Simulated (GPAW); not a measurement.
Consider CaGeO3 (Pm-3m).

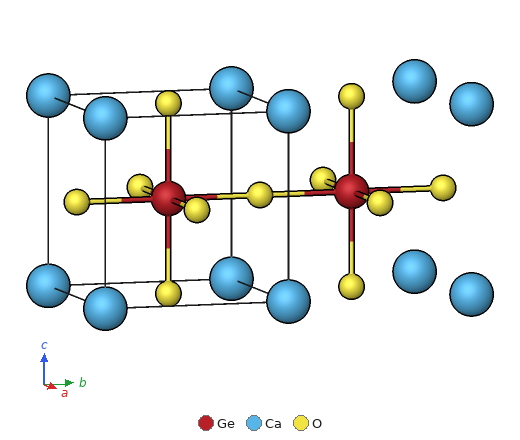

The structure (germanium red, calcium blue, oxygen yellow). 1×2×1 cells are drawn. Some periodic images of atoms are drawn too.

```xyz
5
Lattice="3.7832 0.0000 0.0000 0.0000 3.7832 0.0000 0.0000 0.0000 3.7832" Properties=species:S:1:pos:R:3 pbc="T T T"
Ge    1.8916    1.8916    1.8916
Ca    0.0000    0.0000    0.0000
O     0.0000    1.8916    1.8916
O     1.8916    0.0000    1.8916
O     1.8916    1.8916    0.0000
```

Absorber: atom 1, with 6 O at 1.89 Å (octahedral, site symmetry m-3m). Method: GPAW, LDA, excited-electron core hole (neutral cell), 10-atom cell with 5.3 Å between holes, 7×7×7 k points, dipole transitions, Gaussian full width 1.96 eV up to 4 eV, rising linearly to 3.5 eV at 25 eV.

Where do the maxima of the Ge K edge fall?

Main maxima up to 28 eV above the zero (height): 6.0 eV (3.53), 16.2 eV (0.70) and 22.0 eV (0.72). A K edge sees empty p states on the absorber. 

The Ge K spectrum (energy from the lowest empty level; intensity scaled to a mean of 1 over the first 20 eV):

| E (eV) | intensity |
| --- | --- |
| -2.0 | 0.00 |
| -0.5 | 0.05 |
| 1.0 | 0.39 |
| 2.5 | 0.80 |
| 4.0 | 1.09 |
| 5.5 | 3.26 |
| 7.0 | 2.73 |
| 8.5 | 1.30 |
| 10.0 | 0.93 |
| 11.5 | 0.42 |
| 13.0 | 0.19 |
| 14.5 | 0.38 |
| 16.0 | 0.69 |
| 17.5 | 0.56 |
| 19.0 | 0.40 |
| 20.5 | 0.56 |
| 22.0 | 0.72 |
| 23.5 | 0.57 |
| 25.0 | 0.42 |
| 26.5 | 0.39 |
| 28.0 | 0.32 |

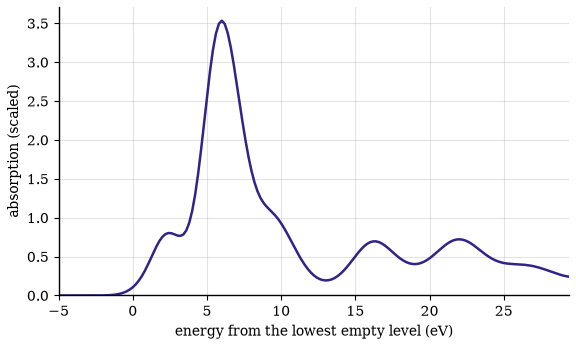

The Ge K edge.

The script folds with a Gaussian, whereas the core hole's own line is a Lorentzian, so the onset is too steep and the first peak too high. The unit cell's mesh shows no gap over 0.35 eV. That is right for a metallic compound; for a small-gap or correlated insulator it would be the fault of the functional or of the assumed magnetic order, and the hole would be screened too well. The holes are only 5.3 Å apart, so the shape is probably not converged with cell size; no larger cell was run here. The structure is a computed Materials Project entry and may be a hypothetical form.

Run times and hardware (GPAW, LDA, CaGeO3, k-mesh 7×7×7, cutoff 500 eV), all on 4 MPI ranks of Intel Xeon Platinum 8488C (Sapphire Rapids), shared host:

| run | atoms | spectrum's k-mesh | empty bands | core hole | wall time |
| --- | --- | --- | --- | --- | --- |
| SCF | 5 | – | – | – | 5.8 s |
| core-level spectrum | 10 | 7×7×7 | 68 | XCH | 28 s |

[Banner, clock and machine lines of the logs are left out without a mark of their own.]

[Logs are printed without paths, hosts, clocks, repeated set-up lines and the standing remarks that a program may print on its own settings, such as how far it seeks lower states.]

[Hosts, paths, dates, database ids (printed as entryN), source tags and the programs' standing remarks are cut or masked in the printed files.]

[Lists of maxima count a maximum above −3 eV only where it reaches 4 % of the highest in the window and stands out from its surroundings by 2 % of it (1.5 % where it reaches 55 %); shoulders and weaker maxima are passed over, and of the rest the first, up to two pre-edge ones and the few strongest are named.]
